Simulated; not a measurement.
# MgAs+ (singlet): PBE, BLYP, r2SCAN, B97M-V, PBE0, B3LYP, wB97M-V, B2PLYP over vertical gaps between states, def2-QZVPP

How well do these functionals follow the top wave-function level for MgAs+ (singlet) over vertical gaps between states?

Program: an electronic-structure code, Gaussian basis. Level of theory: def2-QZVPP, all electrons in the functionals, frozen cores in the correlation of double hybrids and RPA. These are calculated values, not measurements.

The runs, in order: PBE, BLYP, r2SCAN, B97M-V, PBE0, B3LYP, wB97M-V, B2PLYP, at charge 1, singlet; charge 1, triplet.

4 further runs of the same task are left out: 4 set aside as unsound or not needed.

## Step 1: What is computed

The geometry is a PBE0/def2-TZVP stationary point (not a proven minimum). No spin-orbit coupling is included. The filled d shell of As may be among the frozen orbitals whatever the setting's name suggests; the logs give the count.

2 atoms, charge 1, spin multiplicity 1.

Atoms are counted from 1 here; the program's logs count them from 0.

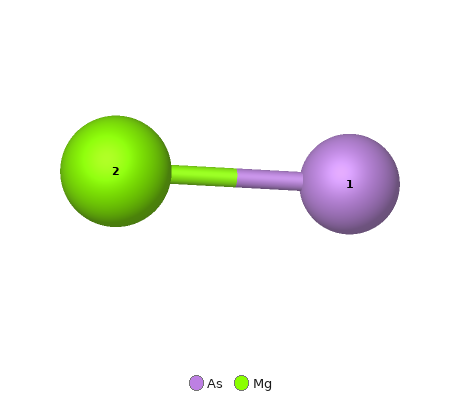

The structure; arsenic purple, magnesium green; atoms are numbered from 1 in the order of the file.

As a file:

```
As    0.0000    0.0000    0.0000
Mg    0.0000    0.0000    2.5116
```

No dispersion term is added; B97M-V, wB97M-V hold VV10 nonlocal correlation. B3LYP takes the VWN-RPA correlation.

The geometry shown and the zero of energy belong to the point charge 1, singlet. The yardstick, RCCSD(T), and other wave-function levels (R restricted, U unrestricted, valence and pair active spaces) come from earlier runs.

## Step 2: PBE, charge 1, singlet

Contents of in.yaml:

```yaml
crystal:
  periodic: [false, false, false]
  atoms:
    - {symbol: As, position_ang: [0.000000, 0.000000, 0.000000]}
    - {symbol: Mg, position_ang: [0.000000, 0.000000, 2.511600]}
basis:
  gaussian: {orbitals: "def2-QZVPP.json"}
total_charge: 1
magnetization: {spin_polarized: true, initial_magnetization: 0}
hamiltonian: {xc: {name: PBE}}
output: {orbitals: {seedname: orbitals}}
```

Started as:

```console
$ dft run in.yaml --threads 1 --pin off --events-out ev --progress --plain --max-ram 2393MiB
```

The log of the run:

```text
Functional definition: PBE
  name "PBE"
  cite "Perdew, Burke & Ernzerhof, Phys. Rev. Lett. 77, 3865 (1996) doi:10.1103/PhysRevLett.77.3865"
  parent pbe
  parameter kappa = 0.804
  parameter beta = 0.06672455060314922
  exchange = pbe_x(kappa = kappa, mu = beta*pi^2/3)
  correlation = pbe_c(beta = beta)
859 factors; their error is unknown
mean field evaluation 1: about -66259.9527 eV, gradient 2.4e1 eV
mean field evaluation 2: about -66223.9686 eV, gradient 6.3e1 eV
mean field evaluation 4: about -66265.0112 eV, gradient 7.7e0 eV
mean field evaluation 8: about -66265.3049 eV, gradient 4.8e0 eV
mean field evaluation 16: about -66266.0451 eV, gradient 3.1e0 eV
mean field evaluation 32: about -66263.2989 eV, gradient 1.1e1 eV
mean field evaluation 64: about -66266.3723 eV, gradient 2.3e-4 eV
mean field evaluation 96: about -66265.5023 eV, gradient 2.5e0 eV
mean field evaluation 128: about -66266.1442 eV, gradient 3.7e0 eV
mean field -66266.37234387 eV, -2435.2442666768 hartree, gradient 3.3e-5 eV, S^2 1.006093; 13 other end points of the search recorded, 0 dependent functions left out
reference -66266.37238105 eV, -2435.2442680432 hartree; 22, 22 occupied and 130, 130 virtual orbitals, 859 factors
Total energy: -66266.37238105 eV, -2435.2442680432 hartree
```

Wall time 38 s (1 thread of Arm Neoverse V1, shared host); peak memory 0.31 GiB.

From the report: ⟨S²⟩ of the determinant 1.006 (pure singlet: 0.00). The determinant is far from a pure spin state, so its energy mixes those of several spin states (harmless only where they are near-degenerate, as at dissociation).

## Step 3: PBE, charge 1, triplet

in.yaml, as its differences from that of step 2:

```diff
@@ -8,3 +8,3 @@
 total_charge: 1
-magnetization: {spin_polarized: true, initial_magnetization: 0}
+magnetization: {spin_polarized: true, initial_magnetization: 2}
 hamiltonian: {xc: {name: PBE}}
```

The command is unchanged.

The log of the run:

```text
Functional definition: PBE
  name "PBE"
  cite "Perdew, Burke & Ernzerhof, Phys. Rev. Lett. 77, 3865 (1996) doi:10.1103/PhysRevLett.77.3865"
  parent pbe
  parameter kappa = 0.804
  parameter beta = 0.06672455060314922
  exchange = pbe_x(kappa = kappa, mu = beta*pi^2/3)
  correlation = pbe_c(beta = beta)
859 factors; their error is unknown
mean field evaluation 1: about -66261.4471 eV, gradient 2.3e1 eV
mean field evaluation 2: about -66227.1576 eV, gradient 6.2e1 eV
mean field evaluation 4: about -66266.6082 eV, gradient 3.5e0 eV
mean field evaluation 8: about -66266.7077 eV, gradient 1.4e-1 eV
mean field evaluation 16: about -66266.7007 eV, gradient 1.6e-5 eV
mean field evaluation 32: about -66266.1816 eV, gradient 6.6e0 eV
mean field -66266.70072423 eV, -2435.2563344323 hartree, gradient 1.6e-5 eV, S^2 2.032528; 3 other end points of the search recorded, 0 dependent functions left out
reference -66266.70076298 eV, -2435.2563358565 hartree; 23, 21 occupied and 129, 131 virtual orbitals, 859 factors
Total energy: -66266.70076298 eV, -2435.2563358565 hartree
```

Run time: 13 s. Hardware: 1 thread of Arm Neoverse V1, shared host; peak memory 0.28 GiB.

From the report: ⟨S²⟩ of the determinant 2.033 (pure triplet: 2.00).

From charge 1, singlet: -7.6 kcal/mol.

## Step 4: BLYP, charge 1, singlet

in.yaml, as its differences from that of step 3:

```diff
@@ -8,4 +8,3 @@
 total_charge: 1
-magnetization: {spin_polarized: true, initial_magnetization: 2}
-hamiltonian: {xc: {name: PBE}}
-output: {orbitals: {seedname: orbitals}}
+magnetization: {spin_polarized: true, initial_magnetization: 0}
+hamiltonian: {xc: {name: BLYP}}
```

Launched as before.

The log of the run, shortened:

```text
Functional definition: BLYP
  name "BLYP"
  cite "Becke, Phys. Rev. A 38, 3098 (1988) doi:10.1103/PhysRevA.38.3098"
  cite "Lee, Yang & Parr, Phys. Rev. B 37, 785 (1988) doi:10.1103/PhysRevB.37.785"
[...]
859 factors; their error is unknown
[...]
mean field -66280.68310594 eV, -2435.7701774826 hartree, gradient 4.0e-5 eV, S^2 1.004205; 10 other end points of the search recorded, 0 dependent functions left out
reference -66280.68336510 eV, -2435.7701870067 hartree; 22, 22 occupied and 130, 130 virtual orbitals, 859 factors
Total energy: -66280.68336510 eV, -2435.7701870067 hartree
```

Wall time 40 s (1 thread of Arm Neoverse V1, shared host); peak memory 0.31 GiB.

From the report: ⟨S²⟩ of the determinant 1.004 (pure singlet: 0.00). The determinant is far from a pure spin state, so its energy mixes those of several spin states (harmless only where they are near-degenerate, as at dissociation).

## Step 5: BLYP, charge 1, triplet

in.yaml, as its differences from that of step 4:

```diff
@@ -8,3 +8,3 @@
 total_charge: 1
-magnetization: {spin_polarized: true, initial_magnetization: 0}
+magnetization: {spin_polarized: true, initial_magnetization: 2}
 hamiltonian: {xc: {name: BLYP}}
```

The command is unchanged.

The log of the run:

```text
Functional definition: BLYP
  name "BLYP"
  cite "Becke, Phys. Rev. A 38, 3098 (1988) doi:10.1103/PhysRevA.38.3098"
  cite "Lee, Yang & Parr, Phys. Rev. B 37, 785 (1988) doi:10.1103/PhysRevB.37.785"
  parameter beta = 0.0042
  parameter a = 0.04918
  parameter b = 0.132
  parameter c = 0.2533
  parameter d = 0.349
  exchange = b88_x(beta = beta)
  correlation = lyp_c(a = a, b = b, c = c, d = d)
859 factors; their error is unknown
mean field evaluation 1: about -66275.1893 eV, gradient 2.4e1 eV
mean field evaluation 2: about -66233.9446 eV, gradient 6.5e1 eV
mean field evaluation 4: about -66280.8240 eV, gradient 3.6e0 eV
mean field evaluation 8: about -66280.9381 eV, gradient 1.2e-1 eV
mean field evaluation 16: about -66280.9310 eV, gradient 2.5e-4 eV
mean field evaluation 32: about -66279.9853 eV, gradient 2.6e0 eV
mean field -66280.93104754 eV, -2435.7792891686 hartree, gradient 1.9e-5 eV, S^2 2.021103; 3 other end points of the search recorded, 0 dependent functions left out
reference -66280.93130895 eV, -2435.7792987749 hartree; 23, 21 occupied and 129, 131 virtual orbitals, 859 factors
Total energy: -66280.93130895 eV, -2435.7792987749 hartree
```

Wall time 15 s (1 thread of Arm Neoverse V1, shared host); peak memory 0.28 GiB.

From the report: ⟨S²⟩ of the determinant 2.021 (pure triplet: 2.00).

From charge 1, singlet: -5.7 kcal/mol.

## Step 6: r2SCAN, charge 1, singlet

in.yaml, as its differences from that of step 5:

```diff
@@ -8,3 +8,3 @@
 total_charge: 1
-magnetization: {spin_polarized: true, initial_magnetization: 2}
-hamiltonian: {xc: {name: BLYP}}
+magnetization: {spin_polarized: true, initial_magnetization: 0}
+hamiltonian: {xc: {name: r2SCAN}}
```

Launched as before.

The log of the run, shortened:

```text
Functional definition: r2SCAN
  name "r2SCAN"
  cite "Furness, Kaplan, Ning, Perdew & Sun, J. Phys. Chem. Lett. 11, 8208 (2020) doi:10.1021/acs.jpclett.0c02405"
  cite "Furness, Kaplan, Ning, Perdew & Sun, J. Phys. Chem. Lett. 11, 9248 (2020) doi:10.1021/acs.jpclett.0c03077"
  parent r2scan
[...]
859 factors; their error is unknown
[...]
mean field -66277.75403976 eV, -2435.6625362860 hartree, gradient 1.6e-5 eV, S^2 1.013525; 7 other end points of the search recorded, 0 dependent functions left out
reference -66277.75405529 eV, -2435.6625368565 hartree; 22, 22 occupied and 130, 130 virtual orbitals, 859 factors
Total energy: -66277.75405529 eV, -2435.6625368565 hartree
```

Wall time 75 s (1 thread of Arm Neoverse V1, shared host); peak memory 0.38 GiB.

From the report: ⟨S²⟩ of the determinant 1.014 (pure singlet: 0.00). The determinant is far from a pure spin state, so its energy mixes those of several spin states (harmless only where they are near-degenerate, as at dissociation).

## Step 7: r2SCAN, charge 1, triplet

in.yaml, as its differences from that of step 6:

```diff
@@ -8,3 +8,3 @@
 total_charge: 1
-magnetization: {spin_polarized: true, initial_magnetization: 0}
+magnetization: {spin_polarized: true, initial_magnetization: 2}
 hamiltonian: {xc: {name: r2SCAN}}
```

The command is unchanged.

The log of the run:

```text
Functional definition: r2SCAN
  name "r2SCAN"
  cite "Furness, Kaplan, Ning, Perdew & Sun, J. Phys. Chem. Lett. 11, 8208 (2020) doi:10.1021/acs.jpclett.0c02405"
  cite "Furness, Kaplan, Ning, Perdew & Sun, J. Phys. Chem. Lett. 11, 9248 (2020) doi:10.1021/acs.jpclett.0c03077"
  parent r2scan
  parameter k0 = 0.174
  parameter k1 = 0.065
  parameter a1 = 4.9479
  exchange = r2scan_x(k0 = k0, k1 = k1, a1 = a1)
  correlation = r2scan_c
859 factors; their error is unknown
mean field evaluation 1: about -66273.5764 eV, gradient 2.2e1 eV
mean field evaluation 2: about -66256.0426 eV, gradient 5.3e1 eV
mean field evaluation 4: about -66277.9604 eV, gradient 3.6e0 eV
mean field evaluation 8: about -66278.0617 eV, gradient 1.1e-1 eV
mean field evaluation 16: about -66278.0552 eV, gradient 1.2e-3 eV
mean field -66278.05518852 eV, -2435.6736032989 hartree, gradient 3.3e-5 eV, S^2 2.081320; 2 other end points of the search recorded, 0 dependent functions left out
reference -66278.05520432 eV, -2435.6736038793 hartree; 23, 21 occupied and 129, 131 virtual orbitals, 859 factors
Total energy: -66278.05520432 eV, -2435.6736038793 hartree
```

It took 16 s on 1 thread of Arm Neoverse V1, shared host.

From the report: ⟨S²⟩ of the determinant 2.081 (pure triplet: 2.00).

From charge 1, singlet: -6.9 kcal/mol.

## Step 8: B97M-V, charge 1, singlet

in.yaml, as its differences from that of step 7:

```diff
@@ -8,3 +8,3 @@
 total_charge: 1
-magnetization: {spin_polarized: true, initial_magnetization: 2}
-hamiltonian: {xc: {name: r2SCAN}}
+magnetization: {spin_polarized: true, initial_magnetization: 0}
+hamiltonian: {xc: {name: B97M-V}}
```

Launched as before.

The log of the run, shortened:

```text
Functional definition: B97M-V
  name "B97M-V"
  cite "Mardirossian & Head-Gordon, J. Chem. Phys. 142, 074111 (2015) doi:10.1063/1.4907719"
  cite "Becke, J. Chem. Phys. 107, 8554 (1997) doi:10.1063/1.475007"
  cite "Vydrov & Van Voorhis, J. Chem. Phys. 133, 244103 (2010) doi:10.1063/1.3521275"
  # Of w^i u^j: cxij and so on, Table III.
[...]
  gx(w, u) = cx00 + cx01*u + cx02*u^2 + (cx10 + cx11*u)*w
  gss(w, u) = css00 + css02*u^2 + css10*w + (css32*w^3 + css42*w^4)*u^2
  gos(w, u) = cos00 + cos01*u + cos03*u^3 + cos10*w + cos32*w^3*u^2
[...]
      + integral(e_c_pw_mod_opposite_spin*gos(b97_w_opposite, b97_u_opposite)) + vv10(b, c)
859 factors; their error is unknown
[...]
mean field -66266.12262999 eV, -2435.2350898610 hartree, gradient 2.9e-5 eV, S^2 1.008612; 8 other end points of the search recorded, 0 dependent functions left out
reference -66266.12268269 eV, -2435.2350917977 hartree; 22, 22 occupied and 130, 130 virtual orbitals, 859 factors
Total energy: -66266.12268269 eV, -2435.2350917977 hartree
```

It took 1.8 min on 1 thread of Arm Neoverse V1, shared host; peak memory 0.43 GiB.

From the report: ⟨S²⟩ of the determinant 1.009 (pure singlet: 0.00). The determinant is far from a pure spin state, so its energy mixes those of several spin states (harmless only where they are near-degenerate, as at dissociation).

## Step 9: B97M-V, charge 1, triplet

in.yaml, as its differences from that of step 8:

```diff
@@ -8,3 +8,3 @@
 total_charge: 1
-magnetization: {spin_polarized: true, initial_magnetization: 0}
+magnetization: {spin_polarized: true, initial_magnetization: 2}
 hamiltonian: {xc: {name: B97M-V}}
```

Launched as before.

The log of the run, shortened:

```text
Functional definition: B97M-V
  name "B97M-V"
  cite "Mardirossian & Head-Gordon, J. Chem. Phys. 142, 074111 (2015) doi:10.1063/1.4907719"
  cite "Becke, J. Chem. Phys. 107, 8554 (1997) doi:10.1063/1.475007"
  cite "Vydrov & Van Voorhis, J. Chem. Phys. 133, 244103 (2010) doi:10.1063/1.3521275"
  # Of w^i u^j: cxij and so on, Table III.
[...]
  gx(w, u) = cx00 + cx01*u + cx02*u^2 + (cx10 + cx11*u)*w
  gss(w, u) = css00 + css02*u^2 + css10*w + (css32*w^3 + css42*w^4)*u^2
  gos(w, u) = cos00 + cos01*u + cos03*u^3 + cos10*w + cos32*w^3*u^2
[...]
      + integral(e_c_pw_mod_opposite_spin*gos(b97_w_opposite, b97_u_opposite)) + vv10(b, c)
859 factors; their error is unknown
[...]
mean field -66266.46794239 eV, -2435.2477798574 hartree, gradient 9.0e-5 eV, S^2 2.052036; 2 other end points of the search recorded, 0 dependent functions left out
reference -66266.46799831 eV, -2435.2477819126 hartree; 23, 21 occupied and 129, 131 virtual orbitals, 859 factors
Total energy: -66266.46799831 eV, -2435.2477819126 hartree
```

Wall time 24 s (1 thread of Arm Neoverse V1, shared host); peak memory 0.29 GiB.

From the report: ⟨S²⟩ of the determinant 2.052 (pure triplet: 2.00).

From charge 1, singlet: -8.0 kcal/mol.

## Step 10: PBE0, charge 1, singlet

in.yaml, as its differences from that of step 9:

```diff
@@ -8,3 +8,4 @@
 total_charge: 1
-magnetization: {spin_polarized: true, initial_magnetization: 2}
-hamiltonian: {xc: {name: B97M-V}}
+magnetization: {spin_polarized: true, initial_magnetization: 0}
+hamiltonian: {xc: {name: PBE0}}
+output: {orbitals: {seedname: orbitals}}
```

The command is unchanged.

The log of the run:

```text
Functional definition: PBE0
  name "PBE0"
  cite "Adamo & Barone, J. Chem. Phys. 110, 6158 (1999) doi:10.1063/1.478522"
  cite "Perdew, Burke & Ernzerhof, Phys. Rev. Lett. 77, 3865 (1996) doi:10.1103/PhysRevLett.77.3865"
  parent pbe
  parameter a = 0.25
  parameter kappa = 0.804
  parameter beta = 0.06672455060314922
  exchange = (1 - a)*pbe_x(kappa = kappa, mu = beta*pi^2/3) + a*exact_x
  correlation = pbe_c(beta = beta)
928 factors; their error is unknown
mean field evaluation 1: about -66263.6419 eV, gradient 2.1e1 eV
mean field evaluation 2: about -66248.5998 eV, gradient 4.1e1 eV
mean field evaluation 4: about -66267.2391 eV, gradient 2.1e0 eV
mean field evaluation 8: about -66267.2708 eV, gradient 1.1e-1 eV
mean field evaluation 16: about -66267.4551 eV, gradient 3.3e-5 eV
mean field evaluation 32: about -66267.2029 eV, gradient 4.8e0 eV
mean field -66268.49385206 eV, -2435.3222306647 hartree, gradient 9.4e-6 eV, S^2 1.009089; 5 other end points of the search recorded, 0 dependent functions left out
reference -66268.49387993 eV, -2435.3222316888 hartree; 22, 22 occupied and 130, 130 virtual orbitals, 928 factors
Total energy: -66268.49387993 eV, -2435.3222316888 hartree
```

Wall time 33 s (1 thread of Arm Neoverse V1, shared host); peak memory 0.44 GiB.

From the report: ⟨S²⟩ of the determinant 1.009 (pure singlet: 0.00). The determinant is far from a pure spin state, so its energy mixes those of several spin states (harmless only where they are near-degenerate, as at dissociation).

## Step 11: PBE0, charge 1, triplet

in.yaml, as its differences from that of step 10:

```diff
@@ -8,3 +8,3 @@
 total_charge: 1
-magnetization: {spin_polarized: true, initial_magnetization: 0}
+magnetization: {spin_polarized: true, initial_magnetization: 2}
 hamiltonian: {xc: {name: PBE0}}
```

Same command.

The log of the run:

```text
Functional definition: PBE0
  name "PBE0"
  cite "Adamo & Barone, J. Chem. Phys. 110, 6158 (1999) doi:10.1063/1.478522"
  cite "Perdew, Burke & Ernzerhof, Phys. Rev. Lett. 77, 3865 (1996) doi:10.1103/PhysRevLett.77.3865"
  parent pbe
  parameter a = 0.25
  parameter kappa = 0.804
  parameter beta = 0.06672455060314922
  exchange = (1 - a)*pbe_x(kappa = kappa, mu = beta*pi^2/3) + a*exact_x
  correlation = pbe_c(beta = beta)
928 factors; their error is unknown
mean field evaluation 1: about -66265.1007 eV, gradient 2.0e1 eV
mean field evaluation 2: about -66256.2327 eV, gradient 4.1e1 eV
mean field evaluation 4: about -66268.6423 eV, gradient 1.4e0 eV
mean field evaluation 8: about -66268.6548 eV, gradient 1.2e-1 eV
mean field evaluation 16: about -66268.8411 eV, gradient 3.6e-5 eV
mean field -66268.84109985 eV, -2435.3349917856 hartree, gradient 8.5e-6 eV, S^2 2.053863; 2 other end points of the search recorded, 0 dependent functions left out
reference -66268.84112895 eV, -2435.3349928550 hartree; 23, 21 occupied and 129, 131 virtual orbitals, 928 factors
Total energy: -66268.84112895 eV, -2435.3349928550 hartree
```

Run time: 10 s. Hardware: 1 thread of Arm Neoverse V1, shared host; peak memory 0.33 GiB.

From the report: ⟨S²⟩ of the determinant 2.054 (pure triplet: 2.00).

From charge 1, singlet: -8.0 kcal/mol.

## Step 12: B3LYP, charge 1, singlet

in.yaml, as its differences from that of step 11:

```diff
@@ -8,4 +8,3 @@
 total_charge: 1
-magnetization: {spin_polarized: true, initial_magnetization: 2}
-hamiltonian: {xc: {name: PBE0}}
-output: {orbitals: {seedname: orbitals}}
+magnetization: {spin_polarized: true, initial_magnetization: 0}
+hamiltonian: {xc: {name: B3LYP}}
```

Same command.

The log of the run, shortened:

```text
Functional definition: B3LYP
  name "B3LYP"
  cite "Stephens, Devlin, Chabalowski & Frisch, J. Phys. Chem. 98, 11623 (1994) doi:10.1021/j100096a001"
  cite "Becke, Phys. Rev. A 38, 3098 (1988) doi:10.1103/PhysRevA.38.3098"
  cite "Lee, Yang & Parr, Phys. Rev. B 37, 785 (1988) doi:10.1103/PhysRevB.37.785"
  cite "Vosko, Wilk & Nusair, Can. J. Phys. 58, 1200 (1980) doi:10.1139/p80-159"
[...]
901 factors; their error is unknown
[...]
mean field -66280.50730747 eV, -2435.7637170082 hartree, gradient 6.1e-5 eV, S^2 1.005939; 8 other end points of the search recorded, 0 dependent functions left out
reference -66280.50750239 eV, -2435.7637241713 hartree; 22, 22 occupied and 130, 130 virtual orbitals, 901 factors
Total energy: -66280.50750239 eV, -2435.7637241713 hartree
```

It took 44 s on 1 thread of Arm Neoverse V1, shared host; peak memory 0.43 GiB.

From the report: ⟨S²⟩ of the determinant 1.006 (pure singlet: 0.00). The determinant is far from a pure spin state, so its energy mixes those of several spin states (harmless only where they are near-degenerate, as at dissociation).

## Step 13: B3LYP, charge 1, triplet

in.yaml, as its differences from that of step 12:

```diff
@@ -8,3 +8,3 @@
 total_charge: 1
-magnetization: {spin_polarized: true, initial_magnetization: 0}
+magnetization: {spin_polarized: true, initial_magnetization: 2}
 hamiltonian: {xc: {name: B3LYP}}
```

The command is unchanged.

The log of the run, shortened:

```text
Functional definition: B3LYP
  name "B3LYP"
  cite "Stephens, Devlin, Chabalowski & Frisch, J. Phys. Chem. 98, 11623 (1994) doi:10.1021/j100096a001"
  cite "Becke, Phys. Rev. A 38, 3098 (1988) doi:10.1103/PhysRevA.38.3098"
  cite "Lee, Yang & Parr, Phys. Rev. B 37, 785 (1988) doi:10.1103/PhysRevB.37.785"
  cite "Vosko, Wilk & Nusair, Can. J. Phys. 58, 1200 (1980) doi:10.1139/p80-159"
[...]
901 factors; their error is unknown
[...]
mean field -66280.77986125 eV, -2435.7737331748 hartree, gradient 3.5e-5 eV, S^2 2.032475; 2 other end points of the search recorded, 0 dependent functions left out
reference -66280.78005769 eV, -2435.7737403939 hartree; 23, 21 occupied and 129, 131 virtual orbitals, 901 factors
Total energy: -66280.78005769 eV, -2435.7737403939 hartree
```

Run time: 11 s. Hardware: 1 thread of Arm Neoverse V1, shared host; peak memory 0.33 GiB.

From the report: ⟨S²⟩ of the determinant 2.032 (pure triplet: 2.00).

From charge 1, singlet: -6.3 kcal/mol.

## Step 14: wB97M-V, charge 1, singlet

in.yaml, as its differences from that of step 13:

```diff
@@ -8,3 +8,4 @@
 total_charge: 1
-magnetization: {spin_polarized: true, initial_magnetization: 2}
-hamiltonian: {xc: {name: B3LYP}}
+magnetization: {spin_polarized: true, initial_magnetization: 0}
+hamiltonian: {xc: {name: wB97M-V}}
+output: {orbitals: {seedname: orbitals}}
```

Same command.

The log of the run, shortened:

```text
Functional definition: wB97M-V
  name "wB97M-V"
  cite "Mardirossian & Head-Gordon, J. Chem. Phys. 144, 214110 (2016) doi:10.1063/1.4952647"
  cite "Becke, J. Chem. Phys. 107, 8554 (1997) doi:10.1063/1.475007"
  cite "Vydrov & Van Voorhis, J. Chem. Phys. 133, 244103 (2010) doi:10.1063/1.3521275"
  # Of w^i u^j: cxij and so on, Table III.
[...]
  gx(w, u) = 1 - cx + cx01*u + cx10*w
  gss(w, u) = css00 + css04*u^4 + css10*w + css20*w^2 + css43*w^4*u^3
  gos(w, u) = cos00 + cos10*w + (cos20 + cos21*u)*w^2 + (cos60 + cos61*u)*w^6
[...]
      + integral(e_c_pw_mod_opposite_spin*gos(b97_w_opposite, b97_u_opposite)) + vv10(b, c)
891 factors; their error is unknown
178 factors; integrals over basis functions are off by at most 4.9e-5 eV
[...]
mean field -66275.02799814 eV, -2435.5623561044 hartree, gradient 7.8e-5 eV, S^2 1.005077; 3 other end points of the search recorded, 0 dependent functions left out
reference -66275.02804191 eV, -2435.5623577127 hartree; 22, 22 occupied and 130, 130 virtual orbitals, 891 factors
Total energy: -66275.02804191 eV, -2435.5623577127 hartree
```

Wall time 86 s (1 thread of Arm Neoverse V1, shared host); peak memory 0.6 GiB.

From the report: ⟨S²⟩ of the determinant 1.005 (pure singlet: 0.00). The determinant is far from a pure spin state, so its energy mixes those of several spin states (harmless only where they are near-degenerate, as at dissociation).

(Part 1 of 2 ends here.)
